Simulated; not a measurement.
**CH3BSi2: single-point calculation**

The run: single-point calculation of CH3BSi2. Method and program: RKS wB97M-V/def2-TZVPP.

The geometry comes from this level: PBE0-D4/def2-TZVP.

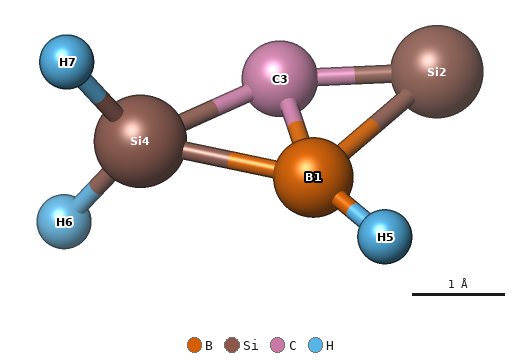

**Figure 1.** The structure (ball-and-stick view, seen at a tilt; atoms are numbered from 1 in the order of the input).

**Input file**
```yaml
crystal:
  periodic: [false, false, false]
  atoms:
    - {symbol: B, position_ang: [-0.692169, -0.330437, -0.572173]}
    - {symbol: Si, position_ang: [-1.556326, 1.566992, -0.922966]}
    - {symbol: C, position_ang: [-0.218104, 1.029125, -0.001932]}
    - {symbol: Si, position_ang: [0.865079, -0.276644, 0.606571]}
    - {symbol: H, position_ang: [-1.419372, -1.004997, -1.224838]}
    - {symbol: H, position_ang: [0.774193, -0.646213, 2.037380]}
    - {symbol: H, position_ang: [2.246701, -0.337824, 0.077959]}
basis:
  gaussian: {orbitals: def2-TZVPP}
hamiltonian: {xc: {name: wB97M-V}}
```

Launch command:
```bash
dft run in.yaml --threads 2 --pin off --events-out ev --progress --plain --max-ram 4352MiB
```

**What the program printed**
```
Functional definition: wB97M-V
  name "wB97M-V"
  cite "Mardirossian & Head-Gordon, J. Chem. Phys. 144, 214110 (2016) doi:10.1063/1.4952647"
  cite "Becke, J. Chem. Phys. 107, 8554 (1997) doi:10.1063/1.475007"
  cite "Vydrov & Van Voorhis, J. Chem. Phys. 133, 244103 (2010) doi:10.1063/1.3521275"
  # Of w^i u^j: cxij and so on, Table III.
  parameter omega = 0.3/bohr
  parameter cx = 0.15
  parameter cx01 = 1.007
  parameter cx10 = 0.259
  parameter css00 = 0.443
  parameter css04 = -1.437
  parameter css10 = -4.535
  parameter css20 = -3.390
  parameter css43 = 4.278
  parameter cos00 = 1.000
  parameter cos10 = 1.358
  parameter cos20 = 2.924
  parameter cos21 = -8.812
  parameter cos60 = -1.390
  parameter cos61 = 9.142
  parameter b = 6.0
  parameter c = 0.01
  gx(w, u) = 1 - cx + cx01*u + cx10*w
  gss(w, u) = css00 + css04*u^4 + css10*w + css20*w^2 + css43*w^4*u^3
  gos(w, u) = cos00 + cos10*w + (cos20 + cos21*u)*w^2 + (cos60 + cos61*u)*w^6
  exchange = spin_sum(e_x_unif_sr(omega)*gx(b97_w, b97_u_x)) + cx*exact_x_sr(omega) + exact_x_lr(omega)
  correlation = spin_sum(e_c_pw_mod_same_spin*gss(b97_w, b97_u_same))
      + integral(e_c_pw_mod_opposite_spin*gos(b97_w_opposite, b97_u_opposite)) + vv10(b, c)
1108 factors; their error is unknown
252 factors; integrals over basis functions are off by at most 1.2e-5 eV
mean field evaluation 1: about -17507.4228 eV, gradient 5.1e1 eV
mean field evaluation 2: about -17504.0346 eV, gradient 6.0e1 eV
mean field evaluation 4: about -17513.8714 eV, gradient 2.1e0 eV
mean field evaluation 8: about -17513.8910 eV, gradient 5.7e-2 eV
mean field evaluation 16: about -17513.8961 eV, gradient 7.5e-5 eV
mean field -17513.89605246 eV, -643.6238085828 hartree, gradient 7.5e-5 eV, S^2 0.000000; 0 other end points of the search recorded, 0 dependent functions left out
reference -17513.89610168 eV, -643.6238103914 hartree; 21, 21 occupied and 167, 167 virtual orbitals, 1108 factors
Total energy: -17513.89610168 eV, -643.6238103914 hartree
```

**Summary**

- outcome: converged
- total energy: −17513.8961 eV
- SCF solution under orbital rotations: stable
- hardware: 2 threads of Arm Neoverse N1, 23 GiB of memory available, shared host
- wall time: 16 s (CPU time 30 s)
- peak memory: 0.41 GiB
